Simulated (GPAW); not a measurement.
# S K ELNES/XANES of BaS (Fm-3m) from DFT, part 3 of 3

Aim: the near-edge shape at the S K edge of BaS (Fm-3m), and what the core hole does to it.

GPAW 26.7.0; X-ray absorption from dipole matrix elements to empty bands, plane-wave PAW PBE.

So far. Step 7 (Excitation energy, S atom 2): The total-energy difference is 2465.47 eV.

### Step 8. Reference energy of the supercell

Level of this step: plane-wave PAW DFT, PBE, self-consistent field (GPAW).

The cell and mesh change for the next run, so it gets a reference energy of its own.

File scf.py:

```python
import numpy as np
from ase import Atoms
from ase.parallel import parprint, paropen
from gpaw import GPAW, PW, FermiDirac, Mixer, MixerDif, setup_paths
from gpaw.test import gen
setup_paths.insert(0, '.')
gen('S', name='nch1s', xcname='PBE', corehole=(1, 0, 0), write_xml=True)
from gpaw.mpi import world
world.barrier()

atoms = Atoms('Ba3S3',
    cell=[[0, -3.19375, -3.19375],
     [0, -3.19375, 3.19375],
     [-9.58125, -3.19375, 0]],
    scaled_positions=[[0, 0, 0],
     [0.33333333, 0.33333333, 0.33333333],
     [0.66666667, 0.66666667, 0.66666667],
     [0.16666667, 0.16666667, 0.66666667],
     [0.5, 0.5, 0],
     [0.83333333, 0.83333333, 0.33333333]],
    pbc=True)
atoms.calc = calc = GPAW(legacy_gpaw=True, mode=PW(430), xc='PBE', setups={3: 'nch1s'},
    kpts={'size': (3, 3, 3), 'gamma': True}, occupations=FermiDirac(0.02),
    charge=0, mixer=Mixer(0.1, 5, 50), maxiter=150,
    convergence={'density': 0.0001}, txt='scf.txt')
energy = atoms.get_potential_energy() + calc.get_reference_energy()
ef = calc.get_fermi_level()
out = dict(energy=energy, fermi=ef, forces=atoms.get_forces().tolist())
parprint(f'all-electron energy {energy:.4f} eV, Fermi level {ef:.4f} eV')
ev = np.array([[calc.get_eigenvalues(k, s) for k in range(len(calc.get_ibz_k_points()))] for s in range(calc.get_number_of_spins())])
out['homo'], out['lumo'], out['counts'] = ev[ev < ef].max(), ev[ev > ef].min(), sorted(set((ev < ef).sum((0, 2)).tolist()))
out['filled'] = (ev[:, 0] < ef).sum(1).tolist()
import json
with paropen('out.json', 'w') as f:
    json.dump(out, f)
```

On the command line:

```
$ OMP_NUM_THREADS=1 mpirun -n 4 gpaw python scf.py
```

Numbers of over 12 decimals in the logs are rounded to 6 here.

Log:

```text
Input parameters:
  convergence: {density: 0.0001}
  kpts: {gamma: True,
         size: (3, 3, 3)}
  maxiter: 150
  mixer: {backend: pulay,
          beta: 0.1,
          method: separate,
          nmaxold: 5,
          weight: 50}
  mode: {ecut: 430.0,
         name: pw}
  occupations: {fixmagmom: False,
                name: fermi-dirac,
                width: 0.02}
  setups: {3: nch1s}
  xc: PBE

Initialize ...

[...]
warnings.warn(
<dir> UserWarning: Using symmetrized grid: (49,49,49).

  warnings.warn('Using symmetrized grid: ({},{},{}).\n'.format(*N_c))
<dir> UserWarning: Using symmetrized grid: (49,49,49).

  warnings.warn('Using symmetrized grid: ({},{},{}).\n'.format(*N_c))
<dir> UserWarning: Using symmetrized grid: (49,49,49).

  warnings.warn('Using symmetrized grid: ({},{},{}).\n'.format(*N_c))
all-electron energy -696436.8092 eV, Fermi level 5.9077 eV
[key lines of the parts left out:]
Converged after 16 iterations.
Dipole moment: (-0.000000, 0.000000, -0.000000) |e|*Ang
Free energy:    -30.421696
Fermi level: 5.90772
```

Run time: 16 s. Hardware: 4 MPI ranks of Arm Neoverse V2, shared host; peak memory 0.27 GiB; 64 s of CPU time.

Reference energy: -696436.809 eV with the cores included.

### Step 9. Spectrum with FCH, S atom 2

A smaller cell brings the holes closer; here they are 4.5 Å apart.

Changed against the first core-hole run: supercell atoms from 12 to 6; the field's mesh follows (2×2×2 to 3×3×3).

File xas.py:

```python
import numpy as np
from ase import Atoms
from ase.parallel import parprint, paropen
from gpaw import GPAW, PW, FermiDirac, Mixer, MixerDif, setup_paths
from gpaw.test import gen
setup_paths.insert(0, '.')
gen('S', name='fch1s', xcname='PBE', corehole=(1, 0, 1), write_xml=True)
from gpaw.mpi import world
world.barrier()

atoms = Atoms('Ba3S3',
    cell=[[0, -3.19375, -3.19375],
     [0, -3.19375, 3.19375],
     [-9.58125, -3.19375, 0]],
    scaled_positions=[[0, 0, 0],
     [0.33333333, 0.33333333, 0.33333333],
     [0.66666667, 0.66666667, 0.66666667],
     [0.16666667, 0.16666667, 0.66666667],
     [0.5, 0.5, 0],
     [0.83333333, 0.83333333, 0.33333333]],
    pbc=True)
atoms.calc = calc = GPAW(legacy_gpaw=True, mode=PW(430), xc='PBE', setups={3: 'fch1s'},
    kpts={'size': (3, 3, 3), 'gamma': True}, occupations=FermiDirac(0.02),
    charge=0, mixer=Mixer(0.1, 5, 50), maxiter=150,
    convergence={'density': 0.0001}, txt='scf.txt')
energy = atoms.get_potential_energy() + calc.get_reference_energy()
ef = calc.get_fermi_level()
out = dict(energy=energy, fermi=ef, forces=atoms.get_forces().tolist())
parprint(f'all-electron energy {energy:.4f} eV, Fermi level {ef:.4f} eV')
ev = np.array([[calc.get_eigenvalues(k, s) for k in range(len(calc.get_ibz_k_points()))] for s in range(calc.get_number_of_spins())])
out['homo'], out['lumo'], out['counts'] = ev[ev < ef].max(), ev[ev > ef].min(), sorted(set((ev < ef).sum((0, 2)).tolist()))
out['filled'] = (ev[:, 0] < ef).sum(1).tolist()

from ase.units import Ha
from gpaw.xas import dipole_matrix_elements
nb = int(calc.get_number_of_electrons() / 2) + 119
top, nb = nb, nb + 8 + nb // 12
nscf = calc.fixed_density(kpts={'size': (4, 4, 4), 'gamma': True}, nbands=nb,
    convergence={'bands': top, 'eigenstates': 1e-5}, maxiter=60, txt='nscf.txt')
cell = atoms.cell.array
ops = [cell.T @ U.T @ np.linalg.inv(cell.T) for U in nscf.wfs.kd.symmetry.op_scc]
filled = [24]  # bands filled in the ground state, by spin
E = np.arange(-6, 34, 0.1)
fwhm = np.interp(E, [4, 25], [0.9, 3.5])
Y, X, zero, highest = 0, 0, 1e9, 1e9
for spin in range(nscf.get_number_of_spins()):
    wfs = nscf.wfs
    A = dipole_matrix_elements(wfs.setups[3])
    eps = np.zeros((wfs.kd.nibzkpts, nb))
    d = np.zeros((3, A.shape[1], wfs.kd.nibzkpts, nb), complex)
    for kpt in wfs.kpt_u:
        if kpt.s == spin and 3 in kpt.P_ani:
            eps[kpt.k] = kpt.eps_n * Ha
            d[:, :, kpt.k] = (kpt.weight * wfs.nspins / 2) ** 0.5 * np.inner(A, kpt.P_ani[3])
    world.sum(eps)
    world.sum(d)
    T = np.einsum('amkn,bmkn->abkn', d, d.conj()).real
    T = sum(np.einsum('ai,ijkn,bj->abkn', R, T, R) for R in ops) / len(ops)
    empty = np.ones_like(eps, bool) & (np.arange(nb) >= filled[spin])
    zero, highest = min(zero, eps[empty].min()), min(highest, eps[:, top - 1].min())
    lines = [(eps, T, empty)] if spin == 0 else lines + [(eps, T, empty)]
for eps, T, empty in lines:
    f = np.einsum('aakn->akn', T).reshape(3, -1)
    x = eps.ravel() - zero
    w = np.interp(x, E, fwhm) / 2.35482
    g = np.exp(-0.5 * ((E[:, None] - x) / w) ** 2) / (w * (2 * np.pi) ** 0.5)
    Y = Y + (f * empty.ravel()) @ g.T
    X = X + (f * ~empty.ravel()) @ g.T
out.update(E=E.round(2).tolist(), xas=Y.tolist(), xes=X.tolist(), zero=zero, valid=highest - zero, nk=len(eps), nb=nb)
for i in range(0, len(E), 10):
    parprint(f'{E[i]:7.2f}', *(f'{v:10.3e}' for v in Y[:, i]))
import json
with paropen('out.json', 'w') as f:
    json.dump(out, f)
```

On the command line:

```
$ OMP_NUM_THREADS=1 mpirun -n 4 gpaw python xas.py
```

Log:

```text
Input parameters:
  convergence: {density: 0.0001}
  kpts: {gamma: True,
         size: (3, 3, 3)}
  maxiter: 150
  mixer: {backend: pulay,
          beta: 0.1,
          method: separate,
          nmaxold: 5,
          weight: 50}
  mode: {ecut: 430.0,
         name: pw}
  occupations: {fixmagmom: False,
                name: fermi-dirac,
                width: 0.02}
  setups: {3: fch1s}
  xc: PBE

Initialize ...

[...]
warnings.warn('Using symmetrized grid: ({},{},{}).\n'.format(*N_c))
<dir> UserWarning: Initial realspace grid (24,24,49) inconsistent with symmetries.
  warnings.warn(
<dir> UserWarning: Using symmetrized grid: (49,49,49).

  warnings.warn('Using symmetrized grid: ({},{},{}).\n'.format(*N_c))
all-electron energy -693961.3743 eV, Fermi level 6.2155 eV
[...]
32.00  2.648e-06  2.433e-06  2.433e-06
  33.00  2.653e-06  2.281e-06  2.281e-06
[key lines of the parts left out:]
Converged after 21 iterations.
Dipole moment: (-0.081994, 0.023129, 0.000000) |e|*Ang
Free energy:    -49.132943
Fermi level: 6.21555
```

Wall time 2.5 min (4 MPI ranks); peak memory 0.4 GiB; 10 min of CPU time.

```
E (eV)  first run  this run
  -2.0       0.00      0.00
  -1.0       0.00      0.00
   0.0       0.04      0.01
   1.0       0.46      0.29
   2.0       0.91      1.08
   3.0       1.92      1.42
   4.0       1.12      1.50
   5.0       1.22      1.28
   6.0       1.91      1.20
   7.0       0.88      1.24
   8.0       0.62      0.64
   9.0       0.62      0.71
  10.0       0.71      0.85
  11.0       0.87      0.93
  12.0       1.05      1.02
  13.0       1.02      0.99
  14.0       1.07      1.06
  15.0       1.04      1.07
  16.0       1.02      1.05
  17.0       1.02      1.00
  18.0       0.99      0.95
  19.0       1.00      0.99
  20.0       1.08      1.11
  21.0       1.10      1.14
  22.0       1.01      1.05
  23.0       0.86      0.90
  24.0       0.74      0.77
  25.0       0.70      0.72
  26.0       0.71      0.77
  27.0       0.78      0.85
  28.0       0.90      0.91
  29.0       1.00      0.95
  30.0       1.04      1.00
```

The scaled spectrum changes by 18 % r.m.s. The highest intensity below 16 eV goes from 2.9 eV (1.96) to 2.5 eV (1.61).

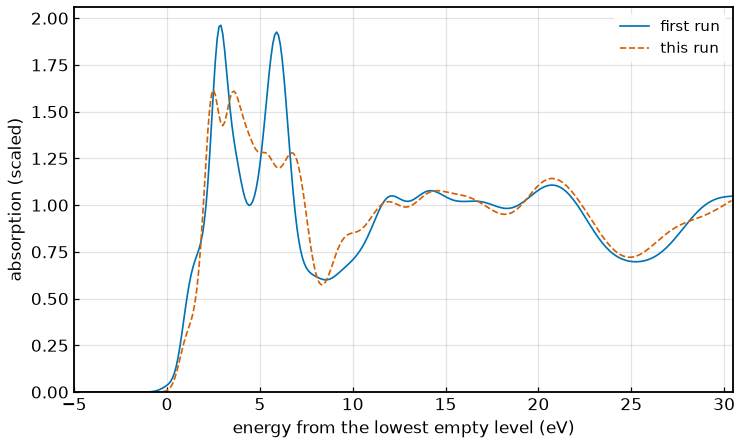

The effect of the change (supercell atoms from 12 to 6).

The photon energy of the zero moves by -0.49 eV.

### Step 10. With and without the hole

Both curves are counted from their own zero, so only the shift of weight within the empty states shows.

```
E (eV)  no hole   FCH
  -2.0     0.00  0.00
  -1.0     0.00  0.00
   0.0     0.00  0.04
   1.0     0.24  0.46
   2.0     0.68  0.91
   3.0     0.98  1.92
   4.0     1.94  1.12
   5.0     0.85  1.22
   6.0     1.44  1.91
   7.0     2.11  0.88
   8.0     1.22  0.62
   9.0     0.60  0.62
  10.0     0.62  0.71
  11.0     0.80  0.87
  12.0     1.09  1.05
  13.0     0.94  1.02
  14.0     0.94  1.07
  15.0     1.11  1.04
  16.0     1.06  1.02
  17.0     0.98  1.02
  18.0     0.95  0.99
  19.0     0.93  1.00
  20.0     0.99  1.08
  21.0     1.16  1.10
  22.0     1.23  1.01
  23.0     1.04  0.86
  24.0     0.79  0.74
  25.0     0.65  0.70
  26.0     0.64  0.71
  27.0     0.74  0.78
  28.0     0.86  0.90
  29.0     0.89  1.00
  30.0     0.86  1.04
```

With each curve scaled to its own mean, the area from −2 to 6 eV with the hole is 6.6 against 5.2, and the centre of weight from −1 to 20 eV moves by -0.1 eV, while the pattern of peaks shifts by -1.0 eV: the hole pulls the absorber's empty states down.

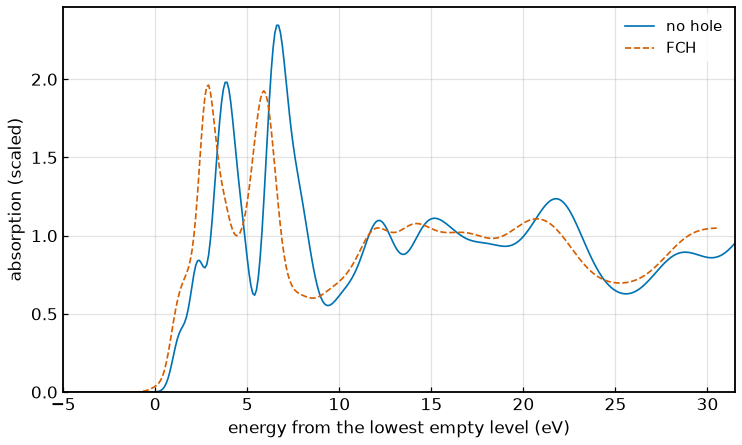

The S K edge with and without the core hole, each from its own zero; the highest intensity below 16 eV lies at 2.9 eV with the hole.

### Step 11. Results

```json
{"absorber and edge": "S K, atom 2 of the ground-state input (counted from 1)", "surroundings": "6 Ba at 3.19 Å (octahedral, site symmetry m-3m)", "highest intensity below 16 eV": "2.9 eV above the zero, height 1.96", "photon energy of the zero, with the added terms": "2465.7 eV (raw 2482.6 eV; uncertain by a few eV)"}
```

In words: The S K edge of atom 2, with 6 Ba at 3.19 Å (octahedral, site symmetry m-3m), has its highest intensity of the first 16 eV at 2.9 eV above the zero, near 2469 eV in photon energy (uncertain by a few eV), 2.0 times the mean level of the first 20 eV (Gaussian full width 0.9 eV up to 4 eV, rising linearly to 3.5 eV at 25 eV). With each curve scaled to its own mean, the area from −2 to 6 eV with the hole is 6.6 against 5.2, and the centre of weight from −1 to 20 eV moves by -0.1 eV, while the pattern of peaks shifts by -1.0 eV: the hole pulls the absorber's empty states down. The neutral-cell energy lies -0.1 eV from the charged-cell zero, a gap made of the charged-cell error and of where the added electron settles. The neutral-cell energy with a spin-polarised hole lies -0.2 eV from the charged-cell zero, a gap made of the charged-cell error and of where the added electron settles. Changing the supercell atoms from 12 to 6 alters the shape by 18 % r.m.s., a modest effect on the whole. The mesh is coarse (0.43 Å⁻¹ between points), so small maxima may be mesh ripples. The structure is a published determination, not relaxed.

[Banner, clock and machine lines of the logs are left out without a mark of their own.]

[Logs are printed without paths, hosts, clocks, repeated set-up lines and the standing remarks that a program may print on its own settings, such as how far it seeks lower states.]

[Hosts, paths, dates, database ids (printed as entryN), source tags and the programs' standing remarks are cut or masked in the printed files.]

[Lists of maxima count a maximum above −3 eV only where it reaches 4 % of the highest in the window and stands out from its surroundings by 2 % of it (1.5 % where it reaches 55 %); shoulders and weaker maxima are passed over, and of the rest the first, up to two pre-edge ones and the few strongest are named.]
